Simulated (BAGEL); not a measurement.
# FCI/STO-3G (density fitting with qzvpp-jkfit) run of AlCl (aluminium monochloride)

Aim: the vertical singlet–triplet gap of AlCl (aluminium monochloride) at FCI/STO-3G (density fitting with qzvpp-jkfit), from 2 runs. 

The results are computed with BAGEL 1.2.2.

3 further runs of the same task are left out: 3 set aside as unsound or not needed.

**Experimental background.**

For the free AlCl molecule, ultraviolet absorption in laser-ablated gas cooled by helium puts the A¹Π(v′=0) ← X¹Σ⁺(v=0) Q branch of Al³⁵Cl, a peak of overlapping lines, at 38237.4877 ± 0.0005 cm⁻¹ [1]. Laser-induced fluorescence in a cryogenic buffer-gas beam used the same Q transitions, at a nominal wavelength of 261.5 nm [2]. A Dunham fit to the absorption data, which cover only the 0–0 and 1–1 bands, gives a minimum-to-minimum energy Tₑ of 38253.22 ± 0.02 cm⁻¹ [1]. The Q-branch peak lies about 16 cm⁻¹ below this, chiefly because the zero-point energy is smaller in the A state.

For the A state, the fit gives harmonic frequencies ωₑ of 452.54 ± 0.05 cm⁻¹ (Al³⁵Cl) and 447.19 ± 0.05 cm⁻¹ (Al³⁷Cl) [1]; anharmonicity puts the fundamentals about 11 cm⁻¹ lower. The rotational constants Bₑ are 0.24535 ± 0.00002 and 0.23958 ± 0.00002 cm⁻¹, respectively [1]. The equilibrium bond length is reported as 2.1220 Å [1], but Bₑ implies a bond about 0.002 Å longer, so the third decimal is doubtful.

For the a³Π₁ state, two experimental Tₑ values quoted from earlier work are 24593.84 and 24855.46 cm⁻¹ [1]. Their difference is close to the zero-point energy of the triplet state, so the higher value may refer to its v=0 level, counted from the ground-state minimum, rather than to its own minimum. The same two experiments give a³Π₁–a³Π₀ splittings of 65.84 and 62.36 cm⁻¹, and a³Π₂–a³Π₁ splittings of 64.16 and 64.29 cm⁻¹ [1]; the spread is thus much larger for the lower interval.

Sources

[1] "Spectroscopy on the $A^1\Pi \leftarrow X^1\Sigma^+$ Transition of Buffer-Gas Cooled AlCl" (2021, arXiv:2105.01211)
[2] "Low Duty Cycle Pulsed UV Technique for Spectroscopy of Aluminum Monochloride" (2024, arXiv:2406.03483)

This is context; the session makes no direct comparison.

## Step 1: The structure to begin with

AlCl has 2 atoms, charge 0, and is taken as a singlet. As SMILES, `[Al][Cl]`. Geometry: the measured bond length.

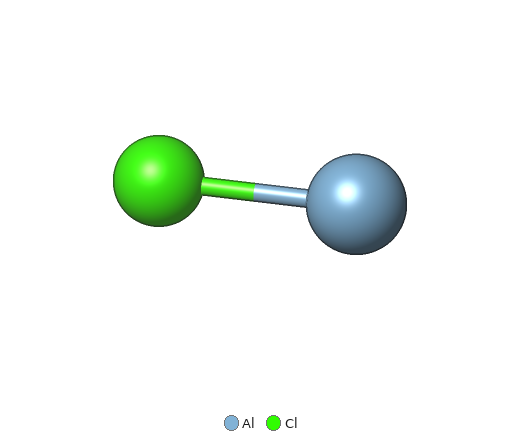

Viewed from a chosen angle; aluminium light blue, chlorine green.

## Step 2: A single-point energy at FCI/STO-3G (density fitting with qzvpp-jkfit)

job.json reads:

```json
{ "bagel" : [

{
  "title" : "molecule",
  "basis" : "sto-3g",
  "df_basis" : "qzvpp-jkfit",
  "angstrom" : "true",
  "geometry" : [
    { "atom" : "Al", "xyz" : [    0.000000,    0.000000,    0.000000 ] },
    { "atom" : "Cl", "xyz" : [    0.000000,    0.000000,    2.130113 ] }
  ]
},
{ "title" : "hf" },
{ "title" : "fci", "nstate" : 1, "ncore" : 10 }

]}
```

Command:

```bash
$ BAGEL_NUM_THREADS=1 BAGEL job.json > job.out
```

Log:

```text
* using 1 threads per process

  ===============================================================
  ===============================================================

  *** Geometry ***

  { "atom" : "Al", "xyz" : [      0.000000,      0.000000,      0.000000 ] },
  { "atom" : "Cl", "xyz" : [      0.000000,      0.000000,      4.025330 ] },

  Number of auxiliary basis functions:      256

  Since a DF basis is specified, we compute 2- and 3-index integrals:
    o Being stored without compression. Storage requirement is 0.001 GB

  Number of basis functions:       18
  Number of electrons      :       30

    * METHOD: MOLECULE                             0.04

  *** RHF ***

  === Nuclear Repulsion ===
    54.9023284483

      * DIIS with orbital gradients will be used.

  === RHF iteration (sto-3g) ===
      0       -693.62649145          0.01177270           0.00
      1       -693.65675113          0.00142030           0.00
      2       -693.65708220          0.00026517           0.00
      3       -693.65710414          0.00007240           0.00
      4       -693.65710580          0.00000958           0.00
      5       -693.65710582          0.00000024           0.00
      6       -693.65710582          0.00000003           0.00
      7       -693.65710582          0.00000000           0.00
    * SCF iteration converged.

    * Permanent dipole moment:
           (    0.000000,     0.000000,     1.691233) a.u.

    * METHOD: HF                                   0.06

  ---------------------------
        FCI calculation
  ---------------------------

  Performs exactly the same way as Knowles & Handy 1984 CPL

  o alpha-beta strings
      length:           112
  o size of the space
      determinant space:  3136
      spin-adapted space: 1176

  o single displacement lists (alpha)
      length:          1120
  o single displacement lists (beta)
      length:          1120

     guess   0:   closed 11111...             open ........

  === FCI iteration ===

      0  0      -693.65710582     3.28e-03      0.00
      1  0      -693.69306711     1.16e-03      0.00
      2  0      -693.69534324     4.34e-04      0.00
      3  0      -693.69566276     1.39e-04      0.00
      4  0      -693.69569198     5.46e-05      0.00
      5  0      -693.69569537     1.49e-05      0.00
      6  0      -693.69569576     4.58e-06      0.00
      7  0      -693.69569578     1.15e-06      0.00
      8  0      -693.69569578     2.62e-07      0.00
      9  0      -693.69569578     7.06e-08      0.00
     10  0      -693.69569578     1.92e-08      0.00
     11  0      -693.69569578     6.21e-09      0.00
     12  0      -693.69569578     1.86e-09      0.00
     13  0      -693.69569578     4.24e-10      0.00
     14  0      -693.69569578     1.12e-10      0.00
     15  0 *    -693.69569578     2.93e-11      0.00

     * ci vector, state   0, <S^2> = 0.0000
       22222...    -0.9749972475
       2222.2..     0.1012447038
       2222..2.     0.1012447038
       2222...2     0.0665326411
       2b22a2..    -0.0581962345
       2a22b2..    -0.0581962345
       2a22b.2.    -0.0581962345
       2b22a.2.    -0.0581962345

    * METHOD: FCI                                  0.02

  ===============================================================
```

Run time: 0.24 s. Hardware: 1 thread of Arm Neoverse V1, shared host.

## Step 3: The triplet at the same level

input.json reads:

```json
{ "bagel": [

{
  "title": "molecule",
  "basis": "sto-3g",
  "df_basis": "qzvpp-jkfit",
  "angstrom": true,
  "geometry": [
    { "atom": "Al", "xyz": [       0.000000,       0.000000,       0.000000 ] },
    { "atom": "Cl", "xyz": [       0.000000,       0.000000,       2.130113 ] }
  ]
},

{ "title": "hf" },

{ "title": "fci", "nstate": 1, "ncore": 10, "nspin": 2 }

]}
```

Command:

```bash
$ BAGEL_NUM_THREADS=1 BAGEL input.json > input.out
```

Log:

```text
* using 1 threads per process

  ===============================================================
  ===============================================================

  *** Geometry ***

  { "atom" : "Al", "xyz" : [      0.000000,      0.000000,      0.000000 ] },
  { "atom" : "Cl", "xyz" : [      0.000000,      0.000000,      4.025330 ] },

  Number of auxiliary basis functions:      256

  Since a DF basis is specified, we compute 2- and 3-index integrals:
    o Being stored without compression. Storage requirement is 0.001 GB

  Number of basis functions:       18
  Number of electrons      :       30

    * METHOD: MOLECULE                             0.04

  *** RHF ***

  === Nuclear Repulsion ===
    54.9023284483

      * DIIS with orbital gradients will be used.

  === RHF iteration (sto-3g) ===
      0       -693.62649145          0.01177270           0.00
      1       -693.65675113          0.00142030           0.00
      2       -693.65708220          0.00026517           0.00
      3       -693.65710414          0.00007240           0.00
      4       -693.65710580          0.00000958           0.00
      5       -693.65710582          0.00000024           0.00
      6       -693.65710582          0.00000003           0.00
      7       -693.65710582          0.00000000           0.00
    * SCF iteration converged.

    * Permanent dipole moment:
           (    0.000000,     0.000000,     1.691233) a.u.

    * METHOD: HF                                   0.06

  ---------------------------
        FCI calculation
  ---------------------------

  Performs exactly the same way as Knowles & Handy 1984 CPL

  o alpha-beta strings
      length:            98
  o size of the space
      determinant space:  1960
      spin-adapted space: 1512

  o single displacement lists (alpha)
      length:           504
  o single displacement lists (beta)
      length:          1400

     guess   0:   closed 1111....             open ....11..

  === FCI iteration ===

      0  0      -693.49149782     3.94e-03      0.00
      1  0      -693.52187080     1.76e-03      0.00
      2  0      -693.52601573     7.13e-04      0.00
      3  0      -693.52658271     2.97e-04      0.00
      4  0      -693.52667809     1.24e-04      0.00
      5  0      -693.52669278     4.76e-05      0.00
      6  0      -693.52669489     1.64e-05      0.00
      7  0      -693.52669509     4.66e-06      0.00
      8  0      -693.52669510     1.64e-06      0.00
      9  0      -693.52669510     5.78e-07      0.00
     10  0      -693.52669510     1.59e-07      0.00
     11  0      -693.52669510     4.05e-08      0.00
     12  0      -693.52669510     1.32e-08      0.00
     13  0      -693.52669510     3.62e-09      0.00
     14  0      -693.52669510     1.17e-09      0.00
     15  0      -693.52669510     3.42e-10      0.00
     16  0      -693.52669510     1.25e-10      0.00
     17  0 *    -693.52669510     4.30e-11      0.00

     * ci vector, state   0, <S^2> = 2.0000
       2222aa..    -0.9672310207
       2a222a..     0.2156767597
       2a22ba.a    -0.0556991959

    * METHOD: FCI                                  0.02

  ===============================================================
```

Run time: 0.24 s. Hardware: 1 thread of Arm Neoverse V1, shared host.

## Step 4: Outcome

At FCI/STO-3G (density fitting with qzvpp-jkfit), 10 core orbitals frozen:

| quantity | value |
| --- | --- |
| singlet: total energy | -693.69570 Eh |
| triplet: total energy | -693.52670 Eh |
| vertical energy of the triplet above the singlet | 4.599 eV |

**Reading.** At this shape the triplet lies 4.60 eV (106 kcal/mol) above the singlet. In a minimal basis such a difference can be off by several eV, whatever the method.
